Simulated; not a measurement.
# SiNH₂ (doublet): correlated methods under varied settings

What do other methods and options give for SiNH₂ (doublet) at this geometry, and how long do they take?

Method: the settings change from run to run; program: unnamed code, Gaussian basis.

20 further runs of the same task are left out: 2 for a known fault of the program, 6 that didn't finish, 12 set aside as unsound or not needed. Runs told in other sessions of the task aren't counted.

## Step 1: The geometry

The geometry is a PBE0/def2-TZVP stationary point (not a proven minimum) of the parent state, kept for this charge and spin.

4 atoms, charge 0, spin multiplicity 2.

Atoms are counted from 1 here; the program's logs count them from 0.

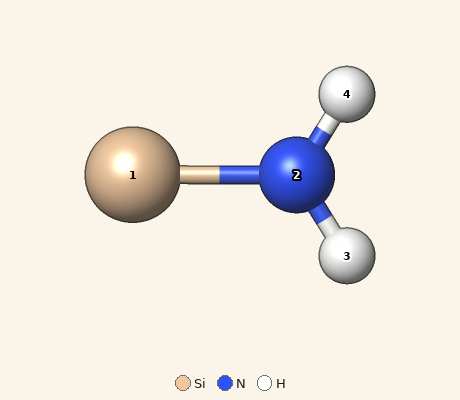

The geometry (silicon light orange, nitrogen blue, hydrogen white); atoms are numbered from 1 in the order of the file.

## Step 2: MP2 on ROHF/cc-pVDZ

in.yaml

```yaml
crystal:
  periodic: [false, false, false]
  atoms:
    - {symbol: Si, position_ang: [0.000000, 0.000000, 0.651167]}
    - {symbol: N, position_ang: [0.000000, 0.000000, -1.074836]}
    - {symbol: H, position_ang: [0.000000, -0.852806, -1.603987]}
    - {symbol: H, position_ang: [0.000000, 0.852806, -1.603987]}
basis:
  gaussian: {orbitals: cc-pVDZ}
magnetization: {spin_polarized: false, initial_magnetization: 1}
correlation: {method: mp2, electrons: all}
```

The run is started by

```
dft run in.yaml --threads 1 --pin off --events-out ev --progress --plain --max-ram 2393MiB
```

Standard output:

```text
Functional definition: HF
  name "HF"
  cite "Fock, Z. Phys. 61, 126 (1930) doi:10.1007/BF01340294"
  parent pbe
  exchange = exact_x
  correlation = 0
407 factors; integrals over basis functions are off by at most 1.4e-3 eV
mean field evaluation 1: about -9372.9102 eV, gradient 2.8e1 eV
mean field evaluation 2: about -9372.9119 eV, gradient 2.8e1 eV
mean field evaluation 4: about -9374.6808 eV, gradient 2.0e0 eV
mean field evaluation 8: about -9374.6977 eV, gradient 3.2e-4 eV
mean field evaluation 16: about -9373.7252 eV, gradient 1.3e-6 eV
mean field evaluation 32: about -9373.7247 eV, gradient 2.6e-1 eV
mean field -9374.69773661 eV, -344.5137874222 hartree, gradient 1.0e-6 eV, S^2 0.750000; 6 other end points of the search recorded, 0 dependent functions left out
mean field evaluation 64: about -9373.8425 eV, gradient 2.4e-2 eV
reference -9374.69773661 eV, -344.5137874222 hartree; 12, 11 occupied and 30, 31 virtual orbitals, 407 factors
second order -6.78925567 eV of doubles, -0.06513550 eV of singles
Total energy: -9381.55212778 eV, -344.7656816514 hartree
```

It took 0.57 s on 1 thread of Arm Neoverse V2, shared host.

## Step 3: BCCD(T) on UHF/cc-pVDZ

Edit in.yaml of step 2 so:

```diff
@@ -9,3 +9,4 @@
   gaussian: {orbitals: cc-pVDZ}
-magnetization: {spin_polarized: false, initial_magnetization: 1}
-correlation: {method: mp2, electrons: all}
+magnetization: {spin_polarized: true, initial_magnetization: 1}
+correlation: {method: bccd_t, electrons: valence}
+scf: {lower_state_search: light}
```

The command is unchanged.

Standard output (excerpt; [...] marks lines left out):

```text
Functional definition: HF
  name "HF"
  cite "Fock, Z. Phys. 61, 126 (1930) doi:10.1007/BF01340294"
  parent pbe
[...]
407 factors; integrals over basis functions are off by at most 1.4e-3 eV
[...]
mean field -9374.82174381 eV, -344.5183446026 hartree, gradient 9.4e-6 eV, S^2 0.771909; 6 other end points of the search recorded, 0 dependent functions left out
determinant -9374.82174381 eV, -344.5183446026 hartree, with singles and doubles -9381.99815332 eV, -344.7820727876 hartree
determinant -9373.84253220 eV, -344.4823592398 hartree, with singles and doubles -9380.93280063 eV, -344.7429217986 hartree
6 core orbitals not correlated: weight in the atoms' cores, before any rotation towards them, 1.000 or more for the frozen orbitals, at most 0.000 for the correlated occupied ones
reference -9374.82174381 eV, -344.5183446026 hartree; 6, 5 occupied and 30, 31 virtual orbitals, 407 factors
second order -6.47466067 eV of doubles, -0.00000000 eV of singles
cycle   1  -7.15949791 eV  change    1.7e-2 eV  update   8.3e-3
[...]
cycle   8  -7.16040845 eV  change   -4.9e-6 eV  update   1.4e-5
perturbative correction -0.22622806 eV, -0.0083137277 hartree
Total energy: -9382.20838032 eV, -344.7897984873 hartree
```

Wall time 1.5 s (1 thread of Arm Neoverse V2, shared host).

From the report: ⟨S²⟩ of the determinant 0.772 (pure doublet: 0.75); correlation -7.3866 eV; largest double amplitude 0.09.

## Step 4: NEVPT4(SD)(1,6)/6-31G

Edit in.yaml of step 3 so:

```diff
@@ -8,5 +8,5 @@
 basis:
-  gaussian: {orbitals: cc-pVDZ}
-magnetization: {spin_polarized: true, initial_magnetization: 1}
-correlation: {method: bccd_t, electrons: valence}
-scf: {lower_state_search: light}
+  gaussian: {orbitals: 6-31G}
+magnetization: {spin_polarized: false, initial_magnetization: 1}
+correlation: {method: fic_nevpt4_sd, electrons: all, active_space: {window: {electrons: 1, orbitals: 6}}}
+accuracy: high
```

Launched as before.

Standard output (excerpt; [...] marks lines left out):

```text
Functional definition: HF
  name "HF"
  cite "Fock, Z. Phys. 61, 126 (1930) doi:10.1007/BF01340294"
  parent pbe
[...]
603 factors; integrals over basis functions are off by at most 3.4e-9 eV
[...]
mean field -9373.25840915 eV, -344.4608931137 hartree, gradient 4.1e-8 eV, S^2 0.750000; 6 other end points of the search recorded, 0 dependent functions left out
reference -9373.25840915 eV, -344.4608931137 hartree; 12, 11 occupied and 14, 15 virtual orbitals, 603 factors
state -9373.25840915 eV, -344.4608931137 hartree
state -9373.25840915 eV, -344.4608931137 hartree; corrected -9377.73708400 eV, -344.6254813785 hartree
WARN: 5 active orbitals are nearly empty or full. The corrections depend on them more than the energy does, and are more stable in an active space without them
Total energy: -9377.73708400 eV, -344.6254813785 hartree
```

Run time: 1.2 s. Hardware: 1 thread of Arm Neoverse V2, shared host.

From the report: 2 determinants; active occupations 1.00, 0.00, 0.00, 0.00, 0.00, 0.00. The report marks this result as in doubt.

## Step 5: NEVPT2(9,6)/cc-pVDZ

Edit in.yaml of step 4 so:

```diff
@@ -8,5 +8,4 @@
 basis:
-  gaussian: {orbitals: 6-31G}
+  gaussian: {orbitals: cc-pVDZ}
 magnetization: {spin_polarized: false, initial_magnetization: 1}
-correlation: {method: fic_nevpt4_sd, electrons: all, active_space: {window: {electrons: 1, orbitals: 6}}}
-accuracy: high
+correlation: {method: sc_nevpt2, electrons: valence, active_space: {window: {electrons: 9, orbitals: 6}, states: [{multiplicity: 2, weights: [1, 0.5]}, {multiplicity: 4, weights: [1]}], root: 0}}
```

Same command.

Standard output (excerpt; [...] marks lines left out):

```text
Functional definition: HF
  name "HF"
  cite "Fock, Z. Phys. 61, 126 (1930) doi:10.1007/BF01340294"
  parent pbe
[...]
801 factors; integrals over basis functions are off by at most 2.0e-7 eV
[...]
mean field -9374.69778782 eV, -344.5137893039 hartree, gradient 1.1e-6 eV, S^2 0.750000; 6 other end points of the search recorded, 0 dependent functions left out
reference -9374.69778782 eV, -344.5137893039 hartree; 12, 11 occupied and 30, 31 virtual orbitals, 801 factors
state -9375.01925933 eV, -344.5256031639 hartree
state -9374.01598850 eV, -344.4887336410 hartree
state -9375.01925933 eV, -344.5256031639 hartree; corrected -9380.86491523 eV, -344.7404270562 hartree
state -9374.01598850 eV, -344.4887336410 hartree; corrected -9379.74728737 eV, -344.6993549896 hartree
state -9372.23633039 eV, -344.4233324120 hartree
state -9372.23633039 eV, -344.4233324120 hartree; corrected -9377.54577047 eV, -344.6184507358 hartree
Total energy: -9380.86491523 eV, -344.7404270562 hartree
```

It took 1.1 s on 1 thread of Arm Neoverse V2, shared host.

From the report: 22 determinants; active occupations (of the averaged states) 2.00, 2.00, 2.00, 1.57, 0.81, 0.62.

## Step 6: MP2 on ROHF/6-31G*

in.yaml

```yaml
crystal:
  periodic: [false, false, false]
  atoms:
    - {symbol: Si, position_ang: [0.000000, 0.000000, 0.651167]}
    - {symbol: N, position_ang: [0.000000, 0.000000, -1.074836]}
    - {symbol: H, position_ang: [0.000000, -0.852806, -1.603987]}
    - {symbol: H, position_ang: [0.000000, 0.852806, -1.603987]}
basis:
  gaussian: {orbitals: "6-31G*"}
magnetization: {spin_polarized: false, initial_magnetization: 1}
correlation: {method: mp2, electrons: all}
scf: {lower_state_search: full}
```

Same command.

Standard output (excerpt; [...] marks lines left out):

```text
Functional definition: HF
  name "HF"
  cite "Fock, Z. Phys. 61, 126 (1930) doi:10.1007/BF01340294"
  parent pbe
[...]
367 factors; integrals over basis functions are off by at most 1.5e-3 eV
[...]
mean field -9374.10924067 eV, -344.4921605950 hartree, gradient 3.1e-6 eV, S^2 0.750000; 11 other end points of the search recorded, 0 dependent functions left out
[...]
reference -9374.10924067 eV, -344.4921605950 hartree; 12, 11 occupied and 26, 27 virtual orbitals, 367 factors
second order -6.56081516 eV of doubles, -0.05066394 eV of singles
Total energy: -9380.72071977 eV, -344.7351279706 hartree
```

Run time: 0.6 s. Hardware: 1 thread of Arm Neoverse V2, shared host.

## Step 7: CISD/6-31G

Edit in.yaml of step 6 so:

```diff
@@ -8,5 +8,5 @@
 basis:
-  gaussian: {orbitals: "6-31G*"}
+  gaussian: {orbitals: 6-31G}
 magnetization: {spin_polarized: false, initial_magnetization: 1}
-correlation: {method: mp2, electrons: all}
-scf: {lower_state_search: full}
+correlation: {active_space: {ras: {orbitals: [5, 1, 14], electrons: 11, max_holes: 2, max_particles: 2}, fixed_orbitals: true}}
+output: {forces: true}
```

Launched as before.

Standard output (excerpt; [...] marks lines left out):

```text
Functional definition: HF
  name "HF"
  cite "Fock, Z. Phys. 61, 126 (1930) doi:10.1007/BF01340294"
  parent pbe
[...]
336 factors; integrals over basis functions are off by at most 2.4e-4 eV
[...]
mean field -9373.25835758 eV, -344.4608912185 hartree, gradient 3.1e-6 eV, S^2 0.750000; 6 other end points of the search recorded, 0 dependent functions left out
reference -9373.25835758 eV, -344.4608912185 hartree; 12, 11 occupied and 14, 15 virtual orbitals, 336 factors
state -9377.39951486 eV, -344.6130759416 hartree
[...]
Total energy: -9377.39951486 eV, -344.6130759416 hartree
Atom 0 at     0.000000     0.000000     0.651167 Å, force    -0.000000     0.000000     1.412858 eV/Å
Atom 1 at     0.000000     0.000000    -1.074836 Å, force    -0.000000     0.000000    -0.280952 eV/Å
Atom 2 at     0.000000    -0.852806    -1.603987 Å, force    -0.000000    -0.165335    -0.565953 eV/Å
Atom 3 at     0.000000     0.852806    -1.603987 Å, force    -0.000000     0.165335    -0.565953 eV/Å
Dipole moment:     0.000000    -0.000000    -0.460089 e Å
```

Run time: 1.1 s. Hardware: 1 thread of Arm Neoverse V2, shared host.

From the report: 3,746 determinants.

## Step 8: CCSD on UHF/def2-SVP

in.yaml

```yaml
crystal:
  periodic: [false, false, false]
  atoms:
    - {symbol: Si, position_ang: [0.000000, 0.000000, 0.651167]}
    - {symbol: N, position_ang: [0.000000, 0.000000, -1.074836]}
    - {symbol: H, position_ang: [0.000000, -0.852806, -1.603987]}
    - {symbol: H, position_ang: [0.000000, 0.852806, -1.603987]}
basis:
  gaussian: {orbitals: def2-SVP}
magnetization: {spin_polarized: true, initial_magnetization: 1}
correlation: {method: ccsd, electrons: valence}
```

The command is unchanged.

Standard output (excerpt; [...] marks lines left out):

```text
Functional definition: HF
  name "HF"
  cite "Fock, Z. Phys. 61, 126 (1930) doi:10.1007/BF01340294"
  parent pbe
[...]
416 factors; integrals over basis functions are off by at most 7.8e-4 eV
[...]
mean field -9371.06980258 eV, -344.3804633057 hartree, gradient 1.6e-6 eV, S^2 0.770033; 6 other end points of the search recorded, 0 dependent functions left out
determinant -9371.06980258 eV, -344.3804633057 hartree, with singles and doubles -9378.17754353 eV, -344.6416679677 hartree
determinant -9370.11060330 eV, -344.3452133821 hartree, with singles and doubles -9377.13030618 eV, -344.6031827049 hartree
6 core orbitals not correlated: weight in the atoms' cores, before any rotation towards them, 1.000 or more for the frozen orbitals, at most 0.000 for the correlated occupied ones
reference -9371.06980258 eV, -344.3804633057 hartree; 6, 5 occupied and 30, 31 virtual orbitals, 416 factors
second order -6.42099246 eV of doubles, -0.00000000 eV of singles
cycle   1  -7.10761175 eV  change    1.3e-4 eV  update   7.1e-4
[...]
cycle   7  -7.10768540 eV  change    5.9e-6 eV  update   3.3e-6
Total energy: -9378.17748799 eV, -344.6416659265 hartree
```

It took 1.3 s on 1 thread of Arm Neoverse V2, shared host.

From the report: ⟨S²⟩ of the determinant 0.770 (pure doublet: 0.75); correlation -7.1077 eV; T1 0.020; largest double amplitude 0.09.

## Step 9: MRCISD+Q(relaxed)(7,7)/6-31G

Edit in.yaml of step 8 so:

```diff
@@ -8,4 +8,6 @@
 basis:
-  gaussian: {orbitals: def2-SVP}
-magnetization: {spin_polarized: true, initial_magnetization: 1}
-correlation: {method: ccsd, electrons: valence}
+  gaussian: {orbitals: 6-31G}
+magnetization: {spin_polarized: false, initial_magnetization: 1}
+hamiltonian: {pseudopotentials: {relativity: scalar}}
+correlation: {method: fic_mrcisd_q_relaxed, electrons: outside_noble_gas, active_space: {window: {electrons: 7, orbitals: 7}}}
+accuracy: high
```

The command is unchanged.

Standard output (excerpt; [...] marks lines left out):

```text
Functional definition: HF
  name "HF"
  cite "Fock, Z. Phys. 61, 126 (1930) doi:10.1007/BF01340294"
  parent pbe
[...]
603 factors; integrals over basis functions are off by at most 3.5e-9 eV
[...]
mean field -9388.83743370 eV, -345.0334117060 hartree, gradient 4.1e-8 eV, S^2 0.750000; 6 other end points of the search recorded, 0 dependent functions left out
reference -9388.83743370 eV, -345.0334117060 hartree; 12, 11 occupied and 14, 15 virtual orbitals, 603 factors
state -9390.94588982 eV, -345.1108960391 hartree
contracted CI cycle   1: correlation 0.00000000 eV, 0.0000000000 hartree, residual 1.17e1 eV
contracted CI cycle   2: correlation -2.10682965 eV, -0.0774245616 hartree, residual 3.10e0 eV
contracted CI cycle   3: correlation -2.27517303 eV, -0.0836110666 hartree, residual 1.47e0 eV
contracted CI cycle   4: correlation -2.30969102 eV, -0.0848795793 hartree, residual 8.87e-1 eV
[...]
contracted CI cycle   9: correlation -2.84211370 eV, -0.1044457520 hartree, residual 6.78e-3 eV
contracted CI cycle  10: correlation -2.84211445 eV, -0.1044457795 hartree, residual 2.99e-3 eV
contracted CI cycle  11: correlation -2.84211459 eV, -0.1044457849 hartree, residual 1.15e-3 eV
contracted CI cycle  12: correlation -2.84211462 eV, -0.1044457857 hartree, residual 4.58e-4 eV
contracted CI cycle  13: correlation -2.84211462 eV, -0.1044457858 hartree, residual 2.02e-4 eV
contracted CI cycle  14: correlation -2.84211462 eV, -0.1044457858 hartree, residual 8.05e-5 eV
contracted CI cycle  15: correlation -2.84211462 eV, -0.1044457858 hartree, residual 3.07e-5 eV
contracted CI cycle  16: correlation -2.84211462 eV, -0.1044457858 hartree, residual 1.19e-5 eV
state -9390.40071303 eV, -345.0908611616 hartree; corrected -9393.38288407 eV, -345.2004539260 hartree
state -9390.94588982 eV, -345.1108960391 hartree; corrected -9393.39943940 eV, -345.2010623231 hartree
Total energy: -9393.39943940 eV, -345.2010623231 hartree
Relativity: scalar
```

Wall time 8.5 s (1 thread of Arm Neoverse V2, shared host).

From the report: 625 determinants; active occupations 1.98, 1.98, 1.97, 1.00, 0.03, 0.02, 0.02.

## Step 10: CCSD/cc-pVDZ

in.yaml

```yaml
crystal:
  periodic: [false, false, false]
  atoms:
    - {symbol: Si, position_ang: [0.000000, 0.000000, 0.651167]}
    - {symbol: N, position_ang: [0.000000, 0.000000, -1.074836]}
    - {symbol: H, position_ang: [0.000000, -0.852806, -1.603987]}
    - {symbol: H, position_ang: [0.000000, 0.852806, -1.603987]}
basis:
  gaussian: {orbitals: cc-pVDZ}
magnetization: {spin_polarized: true, initial_magnetization: 1}
hamiltonian: {xc: {name: r2SCAN}}
correlation: {method: ccsd, electrons: all}
scf: {lower_state_search: off}
output: {forces: true}
```

Same command.

Standard output (excerpt; [...] marks lines left out):

```text
Functional definition: r2SCAN
  name "r2SCAN"
  cite "Furness, Kaplan, Ning, Perdew & Sun, J. Phys. Chem. Lett. 11, 8208 (2020) doi:10.1021/acs.jpclett.0c02405"
  cite "Furness, Kaplan, Ning, Perdew & Sun, J. Phys. Chem. Lett. 11, 9248 (2020) doi:10.1021/acs.jpclett.0c03077"
  parent r2scan
[...]
407 factors; integrals over basis functions are off by at most 1.4e-3 eV
[...]
mean field -9397.25192249 eV, -345.3426384652 hartree, gradient 3.5e-6 eV, S^2 0.759259; 0 other end points of the search recorded, 0 dependent functions left out
reference -9374.51126100 eV, -344.5069345698 hartree; 12, 11 occupied and 30, 31 virtual orbitals, 407 factors
second order -7.06947464 eV of doubles, -0.23317448 eV of singles
cycle   1  -7.38253425 eV  change   -8.3e-2 eV  update   8.0e-2
[...]
cycle  13  -7.68924312 eV  change   -1.9e-7 eV  update   3.5e-7
[...]
Total energy: -9382.20050412 eV, -344.7895090424 hartree
Atom 0 at     0.000000     0.000000     0.651167 Å, force    -0.000000    -0.000000     0.286126 eV/Å
Atom 1 at     0.000000     0.000000    -1.074836 Å, force    -0.000000     0.000000     1.056433 eV/Å
Atom 2 at     0.000000    -0.852806    -1.603987 Å, force     0.000000    -0.365294    -0.671279 eV/Å
Atom 3 at     0.000000     0.852806    -1.603987 Å, force     0.000000     0.365294    -0.671280 eV/Å
Dipole moment:     0.000000    -0.000000    -0.449899 e Å
Checks for a lower state left out: starts, cluster_reference, orbital_swaps, neighbouring_geometries, increment
```

Wall time 8 s (1 thread of Arm Neoverse V2, shared host).

From the report: ⟨S²⟩ of the determinant 0.759 (pure doublet: 0.75); correlation -7.6892 eV; T1 0.009; largest double amplitude 0.09. The orbitals are Kohn-Sham ones, so correlation energy and T1 don't compare with those on Hartree-Fock orbitals.

## Step 11: All runs side by side

Where basis and cores are those of an earlier UCCSDT(Q)/cc-pVDZ run (-9382.2478 eV), and the records show the same count of frozen orbitals and kind of state, the miss against it is given; a blank cell means that this couldn't be shown. † marks a result that the program doubts.

```tsv
level	correlated	functions	energy (eV)	from UCCSDT(Q) (meV)	time
MP2 on ROHF/cc-pVDZ	all	42	-9381.5521		0.57 s
BCCD(T) on UHF/cc-pVDZ	valence	42	-9382.2084	39.5	1.5 s
NEVPT4(SD)(1,6)/6-31G †	all	26	-9377.7371		1.2 s
NEVPT2(9,6)/cc-pVDZ (lowest root of an average)	valence	42	-9380.8649		1.1 s
MP2 on ROHF/6-31G*	all	38	-9380.7207		0.6 s
CISD/6-31G	outside noble gas	26	-9377.3995		1.1 s
CCSD on UHF/def2-SVP	valence	42	-9378.1775		1.3 s
MRCISD+Q(relaxed)(7,7)/6-31G (relativity set)	outside noble gas	26	-9393.3994		8.5 s
CCSD/cc-pVDZ (on r2SCAN orbitals)	all	42	-9382.2005		8 s
```

## Step 12: Results

| quantity | value |
| --- | --- |
| runs | 9 |
| quickest | MP2 on ROHF/cc-pVDZ, 0.57 s |
| slowest | MRCISD+Q(relaxed)(7,7)/6-31G (relativity set), 8.5 s |

**Reading.** Total energies in different bases, with other cores or another treatment of relativity can't be set against each other. MRCISD+Q(relaxed)(7,7)/6-31G (relativity set) took 15 times as long as MP2 on ROHF/cc-pVDZ; the jobs differ in more than the method.
